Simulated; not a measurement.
# Collinear magnetic orders of hypothetical LuNiN2

Aim: find out whether hypothetical LuNiN2 carries moments, and which collinear order costs least.

Method: PBE with U = 6 eV on Ni d; plane-wave spin-polarised DFT, collinear, default PAW files, relaxation of atoms and cell.

### 1. The structure

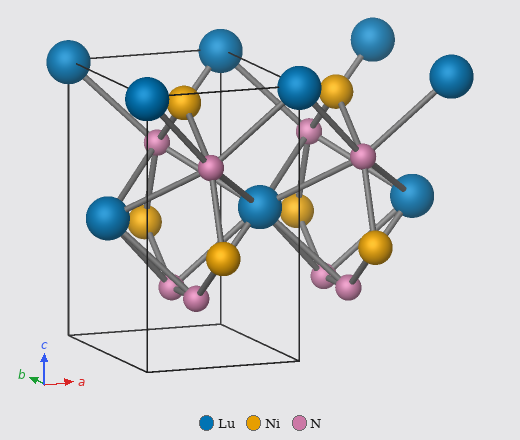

The cell as given, slightly off an axis (lutetium blue, nickel orange, nitrogen pink). 2×1×1 cells are drawn. This picture shows the conventional cell, with its axes. Some periodic images of atoms are drawn too.

### 2. A first, coarse relaxation

Cell and atoms are relaxed together, until forces and stress fall under their thresholds.

The input, input.yaml:

```yaml
crystal:
  lattice:
    - [3.406441, 0.0, 0.0]
    - [0.0, 2.218088, 2.916057]
    - [0.0, -2.218088, 2.916057]
  atoms:
    - { symbol: Lu, position: [0.0, 0.99224576, 0.99224576] }
    - { symbol: Ni, position: [0.5, 0.39129073, 0.39129073], spin: 2.0 }
    - { symbol: "N", position: [0.5, 0.8572814, 0.54418194] }
    - { symbol: "N", position: [0.5, 0.54418194, 0.8572814] }
magnetization:
  spin_polarized: true
kpoints:
  mp_grid: { grid: [6, 6, 6] }
hamiltonian:
  xc: pbe
  hubbard: { sites: [{ species: Ni, l: d, u_eff: 6.0 }] }
scf:
  occupations: { method: fermi_dirac, width: 0.1 }
  lower_state_search: "off"
relax:
  adjacent_minimum: "off"
  f_tol: 0.05
  max_steps: 40
  cell: { stress_tol: 0.5 }
```

On the command line:

```bash
dft run input.yaml --threads 2 --pin off --max-ram 5120MiB --backend cpu --events-out ev --progress --plain --runs-dir out
```

Numbers of over 12 decimals in the logs are rounded to 6 here.

Log:

```text
Lu: projections on atomic orbitals take those of the free atom [Kr 4d10] 4f14 5s2 5p6 5d1 6s2, of charge +0.00 (hamiltonian.pseudopotentials.projection_atoms); the dataset's partial waves leave at most 5.1e-5 of an orbital's norm unspanned inside its sphere
Ni: projections on atomic orbitals take those of the free atom [Ne] 3s2 3p6 3d8 4s2, of charge +0.00 (hamiltonian.pseudopotentials.projection_atoms); the dataset's partial waves leave at most 1.6e-6 of an orbital's norm unspanned inside its sphere
N: projections on atomic orbitals take those of the free atom [He] 2s2 2p3, of charge +0.00 (hamiltonian.pseudopotentials.projection_atoms); the dataset's partial waves leave at most 9.3e-9 of an orbital's norm unspanned inside its sphere
Engine: dft, aarch64-unknown-linux-gnu
Pseudopotentials: kind: paw
Pseudopotential: Lu, paw, valence charge 25, recommended cutoff 420 eV (normal), Lu.paw
Pseudopotential: Ni, paw, valence charge 18, recommended cutoff 420 eV (normal), Ni.paw
Pseudopotential: N, paw, valence charge 5, recommended cutoff 420 eV (normal), N.paw
Functional definition: PBE
  parameter kappa = 0.804
  parameter beta = 0.066725
  exchange = pbe_x(kappa = kappa, mu = beta*pi^2/3)
  correlation = pbe_c(beta = beta)
Crystal: 4 atoms, lattice volume = 44.066 Å³
Basis set: ecut = 420 eV, 865 PW (Γ), exchange–correlation on 48×50×50 points (8 copies of the dense FFT grid, shifted against one another)
Bands: 33, of which v1, the nominal top of the filled ones, is band 27 counted from 1 (26 counted from 0)
Symmetry: 4 space group operations
Space group: Amm2 (ITA 38), of the structure as read, at distance tolerance 3.5e-5 Å
Magnetic group: BNS 38.187 (UNI 285), of the structure as read, at distance tolerance 3.5e-5 Å
k-points: 52 of 216 (time reversal used)
Non-local potential: Lu, projectors of the file, l = 0: 3, l = 1: 2, l = 2: 2, l = 3: 3
Non-local potential: Ni, projectors of the file, l = 0: 3, l = 1: 2, l = 2: 3, l = 3: 1
Non-local potential: N, projectors of the file, l = 0: 2, l = 1: 2, l = 2: 1
PAW form: soft (Blöchl's): semilocal exchange-correlation on the pseudo side does not see the compensation charge
PAW one-centre angular grid: Lu, 590 points (default); XC on 64 Gauss nodes
PAW one-centre angular grid: Ni, 590 points (default); XC on 64 Gauss nodes
PAW one-centre angular grid: N, 110 points (default); XC on 64 Gauss nodes
Initial density: superposition of atomic densities (chi_scale 0.1, normalization cell, long waves kept (reshape's long-wave potential 0.00 eV rms))
Starting moments: Σ|m| = 2 μB on 1 of 4 sites
Initial wavefunctions: pseudopotential atomic-orbital guess
Functional: x = pbe(κ = 0.804, μ = 0.219515), c = pbe(β = 0.066725)
SCF iter   1: F=—  HF=-21338.060507 eV  |F-HF|=—  |Δ(HF+E_count)|=         —  Δρ=1.45e-1 (↑5.37e-2 ↓1.45e-1)  dr2=8.56e0  dr2_m=2.91e0  M=0.831 μB ∫|m|=0.964 μB  β_m=0.30  ethr=3.10e-3  ⟨swp⟩=5.1  Hψ=16114  notcnv=0
preconditioner: auto → Kerker (q_TF=auto, 2.814 Å⁻¹)  [metal: Δε(μ)=0.005 eV  Ē_g=13.809 eV  σ=0.100 eV  W_gap=0.01  n_scr=16 (ndim 8)  ℏωp=36.7 eV  f_vac=0.000  D(μ)=1.53/eV (n_scr^D=8)]
spin=Collinear: Kerker preconditioning applied to the charge; magnetization (m = ρ↑ − ρ↓) channel mixes plain (no charge-response kernel on spin).
SCF iter   2: F=—  HF=-21337.521566 eV  |F-HF|=—  |Δ(HF+E_count)|=   5.39e-1  Δρ=7.53e-2 (↑7.53e-2 ↓7.12e-2)  dr2=1.67e0  dr2_m=1.74e0  M=1.064 μB ∫|m|=1.261 μB  β_m=0.30  ethr=3.10e-3  ⟨swp⟩=3.3  Hψ=8203  notcnv=0  defer=51
Mixer restart at iter 2: flushing history
spin-set hold released at iteration 2 (the charge has settled, or the pull on large starting moments outlasts its swing): the magnetisation degrees of freedom join the quasi-Newton model from the next iteration; the mixer history was flushed
[...]
relax step   4: F+E_penalty+E_count = -21338.50982488 eV  Δ(F+E_penalty+E_count) = -5.369e-2 eV  max|allowed force component| = 2.624e-1 eV/Å  Δτ_max = 0.0816 Å  P = +1.302 GPa  Ω = 46.039 Å³  energy of the carried Pulay correction = -5.706e-3 eV  (10 SCF iters, dr2 threshold 4.00e-7 eV, accepted)
relax step   6: F+E_penalty+E_count = -21338.54813119 eV  Δ(F+E_penalty+E_count) = -3.831e-2 eV  max|allowed force component| = 1.449e-1 eV/Å  Δτ_max = 0.0977 Å  P = +0.736 GPa  Ω = 46.766 Å³  energy of the carried Pulay correction = -7.744e-3 eV  (13 SCF iters, accepted)
relax step   8: F+E_penalty+E_count = -21338.60347098 eV  Δ(F+E_penalty+E_count) = -4.595e-2 eV  max|allowed force component| = 1.140e-2 eV/Å  Δτ_max = 0.0000 Å  P = +1.243 GPa  Ω = 47.482 Å³  stress off target by 3.14e0 GPa  SCF on the basis re-selected at this cell (its energy is not comparable with the rows above)  (8 SCF iters)
relax step  10: F+E_penalty+E_count = -21338.61139923 eV  Δ(F+E_penalty+E_count) = -1.133e-3 eV  max|allowed force component| = 2.528e-2 eV/Å  Δτ_max = 0.0196 Å  P = -0.084 GPa  Ω = 48.619 Å³  energy of the carried Pulay correction = -3.888e-3 eV  (8 SCF iters, dr2 threshold 4.00e-7 eV, accepted)
relax step  11: F+E_penalty+E_count = -21338.61588776 eV  Δ(F+E_penalty+E_count) = -4.489e-3 eV  max|allowed force component| = 2.415e-2 eV/Å  Δτ_max = 0.0000 Å  P = -0.062 GPa  Ω = 48.619 Å³  stress off target by 3.25e-1 GPa  SCF on the basis re-selected at this cell (its energy is not comparable with the rows above)  (7 SCF iters)
basis re-selected at this cell: Δ(F+E_penalty+E_count) = -4.489e-3 eV, ΔP = +0.022 GPa vs the last step (what re-selecting the basis moved, of the pressure what is left beyond the Pulay correction that the steps carried, after the strain that the cell walked since its last selection, with what the two solves' SCF thresholds leave and, on support functions, any second-order correction that the steps lacked; it is no m [...]
SCF converged after 7 iterations
Magnetization: 0.8547 μB (26.9274 up, 26.0726 down)
Absolute magnetization: 0.9596 μB (∫|ρ↑−ρ↓|, with the PAW one-centre terms)
Spin contamination: 0.0644 ħ² per cell (⟨S²⟩ above its minimum at these occupations)
Per-site moments (μB) at R_I (Å): [(0.013693, 0.979616), (0.791713, 0.820132), (0.000121499, 0.604500), (0.000121499, 0.604500)]
Free energy (F): -21338.615888 eV
Harris-Foulkes:  -21338.615888 eV  (|F-HF|=8.48e-10)
Internal energy: -21338.594765 eV  (E = F + TS)
E sigma→0 (E₀):  -21338.605327 eV
Entropy (-TS):   -0.021122 eV (-5.281 meV/atom)
Fermi energy:    15.970061 eV
--- Per-component energies (eV) ---
  E_band       = -247.482915
  E_kinetic    = 962.946992
  E_local      = -10739.317055  (includes V_loc(G=0)·N_el)
  E_nonlocal   = 1312.387838
  E_hartree    = 4489.785034
  E_xc         = -422.676404
  E_vxc        = -519.833251  (∫ρ·V_xc dr)
  E_hubbard    = 1.822125  (on-site DFT+U / exact-exchange correction)
  E_vhub       = -22.608727  (the Hubbard potential's part of the band-sum identity)
  E_paw        = -9264.005826  (= ΣΔE_a)
  E_vpaw       = -220.630682  (= ΣTr[D̂ρ^β])
  E_aug_tail   = 0.000766  (compensation charges beyond the density's cutoff)
  E_ewald      = -7679.538235
  E_smearing   = -0.021122  (= −TS)
  E_closure    = -0.000000  (closes the sum)
  Σ components = -21338.615888   (vs F -21338.615888, Δ=0.00e0)
--- Forces (eV/Å), atoms counted from 1 ---
  atom   1  Lu     0.00000000     0.00000000    -0.02414481
  atom   2  Ni     0.00000000     0.00000000    -0.02226145
  atom   3  N      0.00000000     0.00094126     0.02320402
  atom   4  N      0.00000000    -0.00094126     0.02320402
  max |Σ_I F_I| component: 1.78e-6 eV/Å
--- Stress (GPa, compression-positive) ---
        0.082696       0.000000       0.000000
        0.000000      -0.324930       0.000000
        0.000000       0.000000       0.056795
  P = ⅓ Tr σ = -0.0618 GPa (-0.618 kbar)
Occupation matrices written to <dir>
--- Relaxed structure (9 steps of the walk, 8 accepted, 2 SCFs on fresh bases) ---
  F+E_penalty+E_count = -21338.61588776 eV   max|allowed force component| = 2.415e-2 eV/Å   (the final SCF, on the basis selected at the relaxed cell)
  cell:  # Å, volume = 48.6186 Å³
    - [3.495083, 0.0, 0.0]
    - [0.0, 2.070345, 3.359480]
    - [0.0, -2.070345, 3.359480]
  atoms:
    - { symbol: Lu, position: [0, 1.041885, 1.041885] }
    - { symbol: Ni, position: [0.5, 0.393656, 0.393656] }
    - { symbol: N, position: [0.5, 0.851687, 0.497771] }
    - { symbol: N, position: [0.5, 0.497771, 0.851687] }
```

Wall time 2.4 min (2 threads of Arm Neoverse V1, shared host); peak memory 0.54 GiB.

Step by step:

| step | energy less that of the first step (eV) | largest force component (eV/Å) | pressure (GPa) | volume (Å³) |
| --- | --- | --- | --- | --- |
| 1 | 0.0000 | 2.1616 | 13.50 | 44.07 |
| 2 | -0.2899 | 1.6010 | 5.68 | 45.53 |
| 3 | -0.4225 | 0.6594 | 0.95 | 45.98 |
| 4 | -0.4762 | 0.2624 | 1.30 | 46.04 |
| 5 | -0.4732 | 0.7786 | 5.16 | 46.43 |
| 6 | -0.5145 | 0.1449 | 0.74 | 46.77 |
| 7 | -0.5239 | 0.0175 | 0.09 | 47.48 |
| 8* | -0.5698 | 0.0114 | 1.24 | 47.48 |
| 9 | -0.5766 | 0.1018 | 0.44 | 48.27 |
| 10 | -0.5778 | 0.0253 | -0.08 | 48.62 |
| 11* | -0.5823 | 0.0241 | -0.06 | 48.62 |

Relaxation steps marked * repeat the geometry before them on a plane-wave basis chosen anew for their cell, so energy and pressure can jump there. Relaxation step 5 was tried and not accepted.

Forces are held to the 4 operations that the run works with; a distortion that breaks them can't arise in this run.

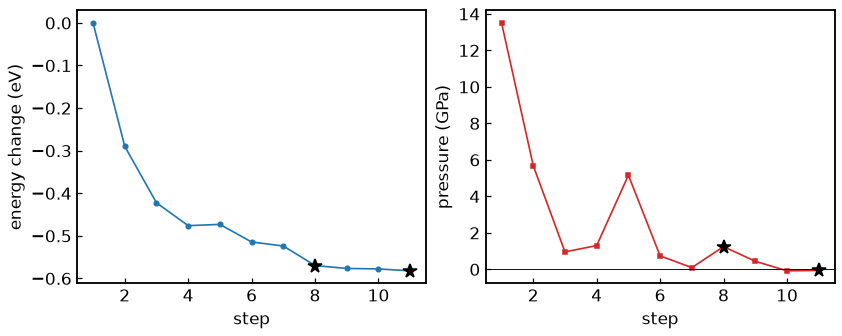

Energy and pressure along the relaxation. Stars mark steps on a basis chosen anew.

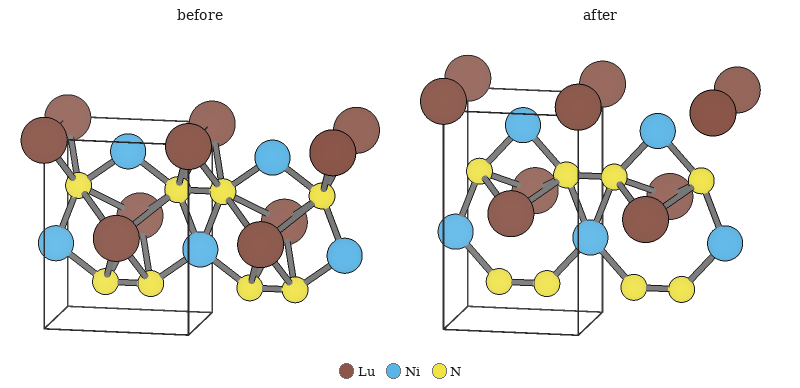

The structure before and after the relaxation, drawn at the same scale. Bonds to atoms that aren't drawn are left out.

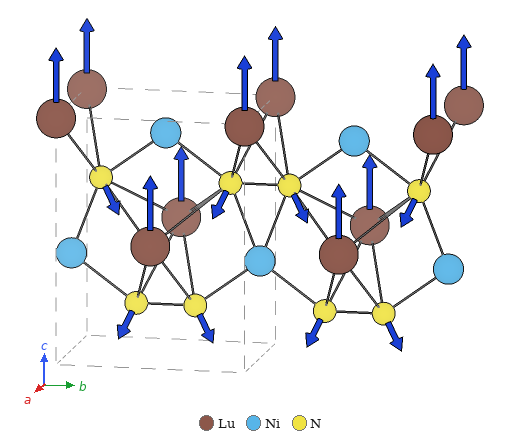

Displacements in the relaxation, exaggerated, measured against the changing cell; the longest in the cell stands for 0.33 Å. 1×2×1 conventional cells are drawn. Some periodic images of atoms are drawn too.

| cell as run | before | after | change |
| --- | --- | --- | --- |
| a (Å) | 3.406 | 3.495 | +2.6 % |
| b (Å) | 3.664 | 3.946 | +7.7 % |
| c (Å) | 3.664 | 3.946 | +7.7 % |
| α (°) | 74.52 | 63.29 | -15.1 % |
| volume (Å³/atom) | 11.02 | 12.15 | +10.3 % |

The atoms that moved most (Å, as changes of fractional coordinates times the final cell):

| atom | dx | dy | dz | length |
| --- | --- | --- | --- | --- |
| Lu1 | 0.000 | 0.000 | 0.334 | 0.334 |
| N3 | 0.000 | 0.085 | -0.175 | 0.194 |
| N4 | 0.000 | -0.085 | -0.175 | 0.194 |
| Ni2 | 0.000 | 0.000 | 0.016 | 0.016 |

Final coordinates:

```
Lu Ni N
1.0
     3.49508    0.00000    0.00000
     0.00000    2.07034    3.35948
     0.00000   -2.07034    3.35948
Lu Ni N
1 1 2
Direct
  0.00000 0.04189 0.04189
  0.50000 0.39366 0.39366
  0.50000 0.85169 0.49777
  0.50000 0.49777 0.85169
```

The relaxation ends with a largest force component of 0.024 eV/Å and a pressure of -0.06 GPa.

### 3. Relaxing the structure

This relaxation starts from the cell in which the run before ended, with a plane-wave basis chosen for that cell.

input.yaml, the sections that differ from step 2:

```yaml
crystal:
  lattice:
    - [3.49508273, 0.0, 0.0]
    - [0.0, 2.07034455, 3.35947972]
    - [0.0, -2.07034455, 3.35947972]
  atoms:
    - { symbol: Lu, position: [0.0, 0.04188546, 0.04188546] }
    - { symbol: Ni, position: [0.5, 0.39365573, 0.39365573], spin: 2.0 }
    - { symbol: "N", position: [0.5, 0.85168722, 0.49777142] }
    - { symbol: "N", position: [0.5, 0.49777142, 0.85168722] }
kpoints:
  mp_grid: { grid: [10, 10, 10] }
relax:
  adjacent_minimum: "off"
  f_tol: 0.01
  max_steps: 60
  cell: {}
# magnetization, hamiltonian, scf: as in step 2
```

Log:

```text
[...]
Crystal: 4 atoms, lattice volume = 48.619 Å³
Basis set: ecut = 420 eV, 959 PW (Γ), exchange–correlation on 48×54×54 points (8 copies of the dense FFT grid, shifted against one another)
Bands: 33, of which v1, the nominal top of the filled ones, is band 27 counted from 1 (26 counted from 0)
Symmetry: 4 space group operations
[...]
k-points: 186 of 1000 (time reversal used)
[...]
Starting moments: Σ|m| = 2 μB on 1 of 4 sites
[...]
SCF iter   1: F=—  HF=-21339.002605 eV  |F-HF|=—  |Δ(HF+E_count)|=         —  Δρ=1.55e-1 (↑5.72e-2 ↓1.55e-1)  dr2=1.17e1  dr2_m=3.53e0  M=0.588 μB ∫|m|=0.779 μB  β_m=0.30  ethr=3.10e-3  ⟨swp⟩=5.2  Hψ=57217  notcnv=0
[...]
SCF iter  15: F=-21338.616899 eV  HF=-21338.616899 eV  |F-HF|=1.46e-8  |Δ(HF+E_count)|=   4.86e-8  Δρ=3.45e-6 (↑2.73e-6 ↓3.45e-6)  dr2=1.42e-8  dr2_m=1.24e-10  M=0.857 μB ∫|m|=0.958 μB  ethr=1.89e-10  ⟨swp⟩=4.3  Hψ=62806  notcnv=0
SCF 1 converged in 15 iterations: F = -21338.616899 eV  dr2 = 1.42e-8
[...]
relax step   1: F+E_penalty+E_count = -21338.61689884 eV  Δ(F+E_penalty+E_count) = +0.000e0 eV  max|allowed force component| = 4.232e-2 eV/Å  Δτ_max = 0.0000 Å  P = -0.026 GPa  Ω = 48.619 Å³  (15 SCF iters, dr2 threshold 1.00e-7 eV, accepted)
[...]
relax step   2: F+E_penalty+E_count = -21338.61766123 eV  Δ(F+E_penalty+E_count) = -7.624e-4 eV  max|allowed force component| = 4.144e-2 eV/Å  Δτ_max = 0.0081 Å  P = +0.151 GPa  Ω = 48.452 Å³  energy of the carried Pulay correction = +4.435e-4 eV  (8 SCF iters, dr2 threshold 2.73e-7 eV, accepted)
[...]
relax step   4: F+E_penalty+E_count = -21338.61777566 eV  Δ(F+E_penalty+E_count) = -1.040e-4 eV  max|allowed force component| = 1.149e-2 eV/Å  Δτ_max = 0.0021 Å  P = -0.045 GPa  Ω = 48.483 Å³  energy of the carried Pulay correction = +3.614e-4 eV  (7 SCF iters, dr2 threshold 5.43e-8 eV, accepted)
[...]
relax step   6: F+E_penalty+E_count = -21338.61736749 eV  Δ(F+E_penalty+E_count) = +5.126e-4 eV  max|allowed force component| = 1.926e-3 eV/Å  Δτ_max = 0.0000 Å  P = -0.019 GPa  Ω = 48.449 Å³  stress off target by 6.47e-2 GPa  SCF on the basis re-selected at this cell (its energy is not comparable with the rows above)  (7 SCF iters)
[...]
relax step   8: F+E_penalty+E_count = -21338.61736529 eV  Δ(F+E_penalty+E_count) = -7.915e-6 eV  max|allowed force component| = 3.697e-4 eV/Å  Δτ_max = 0.0000 Å  P = -0.000 GPa  Ω = 48.451 Å³  stress off target by 1.78e-3 GPa  SCF on the basis re-selected at this cell (its energy is not comparable with the rows above)  (6 SCF iters)
[...]
SCF converged after 6 iterations
Magnetization: 0.8606 μB (26.9303 up, 26.0697 down)
Absolute magnetization: 0.9589 μB (∫|ρ↑−ρ↓|, with the PAW one-centre terms)
[...]
Per-site moments (μB) at R_I (Å): [(0.012466, 0.980768), (0.793171, 0.818591), (0.00420974, 0.605635), (0.00420974, 0.605635)]
Free energy (F): -21338.617365 eV
[...]
Internal energy: -21338.598145 eV  (E = F + TS)
E sigma→0 (E₀):  -21338.607755 eV
Entropy (-TS):   -0.019220 eV (-4.805 meV/atom)
Fermi energy:    15.998037 eV
[...]
--- Forces (eV/Å), atoms counted from 1 ---
  atom   1  Lu    -0.00000000     0.00000000     0.00013531
  atom   2  Ni     0.00000000    -0.00000000     0.00029234
  atom   3  N     -0.00000000    -0.00036969    -0.00020737
  atom   4  N     -0.00000000     0.00036969    -0.00020737
  max |Σ_I F_I| component: 1.29e-5 eV/Å
--- Stress (GPa, compression-positive) ---
        0.001783       0.000000       0.000000
        0.000000      -0.000799      -0.000000
        0.000000      -0.000000      -0.001435
  P = ⅓ Tr σ = -0.0002 GPa (-0.002 kbar)
Occupation matrices written to <dir>
--- Relaxed structure (6 steps of the walk, 6 accepted, 2 SCFs on fresh bases) ---
[...]
cell:  # Å, volume = 48.4507 Å³
    - [3.484360, 0, 0]
    - [0, 2.073288, 3.353416]
    - [0, -2.073288, 3.353416]
  atoms:
    - { symbol: Lu, position: [0, 0.040122, 0.040122] }
    - { symbol: Ni, position: [0.5, 0.393863, 0.393863] }
    - { symbol: N, position: [0.5, 0.852546, 0.498469] }
    - { symbol: N, position: [0.5, 0.498469, 0.852546] }
```

The job ended after 5.3 min (2 threads; peak memory 0.99 GiB).

Relaxation path:

| step | energy less that of the first step (eV) | largest force component (eV/Å) | pressure (GPa) | volume (Å³) |
| --- | --- | --- | --- | --- |
| 1 | 0.0000 | 0.0423 | -0.03 | 48.62 |
| 2 | -0.0008 | 0.0414 | 0.15 | 48.45 |
| 3 | -0.0008 | 0.0295 | 0.00 | 48.49 |
| 4 | -0.0009 | 0.0115 | -0.05 | 48.48 |
| 5 | -0.0010 | 0.0020 | 0.00 | 48.45 |
| 6* | -0.0005 | 0.0019 | -0.02 | 48.45 |
| 7 | -0.0005 | 0.0003 | 0.00 | 48.45 |
| 8* | -0.0005 | 0.0004 | 0.00 | 48.45 |

Relaxation steps marked * repeat the geometry before them on a plane-wave basis chosen anew for their cell, so energy and pressure can jump there.

Forces are held to the 4 operations that the run works with; a distortion that breaks them can't arise in this run.

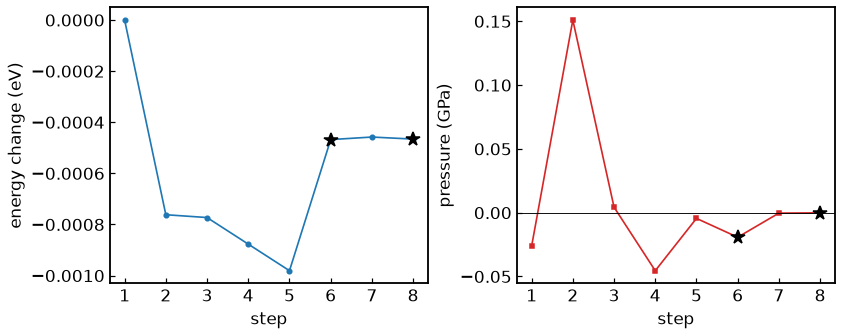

Energy and pressure along the relaxation. Stars mark steps on a basis chosen anew.

```
conventional cell, symmetrised  before  after  change
                         a (Å)   3.495  3.484  -0.3 %
                         b (Å)   4.141  4.147  +0.1 %
                         c (Å)   6.719  6.707  -0.2 %
              volume (Å³/atom)   12.15  12.11  -0.3 %
```

The atoms that moved most (Å, as changes of fractional coordinates times the final cell):

| atom | dx | dy | dz | length |
| --- | --- | --- | --- | --- |
| Lu1 | 0.000 | 0.000 | -0.012 | 0.012 |
| N3 | 0.000 | 0.000 | 0.005 | 0.005 |
| N4 | 0.000 | 0.000 | 0.005 | 0.005 |

The relaxed structure:

```xyz
4
Lattice="3.4844 0.0000 0.0000 0.0000 2.0733 3.3534 0.0000 -2.0733 3.3534" Properties=species:S:1:pos:R:3 pbc="T T T"
Lu    0.0000    0.0000    0.2691
Ni    1.7422    0.0000    2.6416
N     1.7422    0.7341    4.5305
N     1.7422   -0.7341    4.5305
```

(Part 1 of 3 ends here.)

[Logs and program files are shortened in this print: banners, set-up blocks, solver, clock and traceback lines can be left out without a mark of their own.]

[Logs are printed without paths, hosts, clocks, repeated set-up lines and the standing remarks that a program may print on its own settings, such as how far it seeks lower states.]

[Hosts, paths, dates, database ids (printed as entryN), source tags and the programs' standing remarks are cut or masked in the printed files.]

[Where a cell is said to come from a database of computed structures, the database is the Materials Project.]
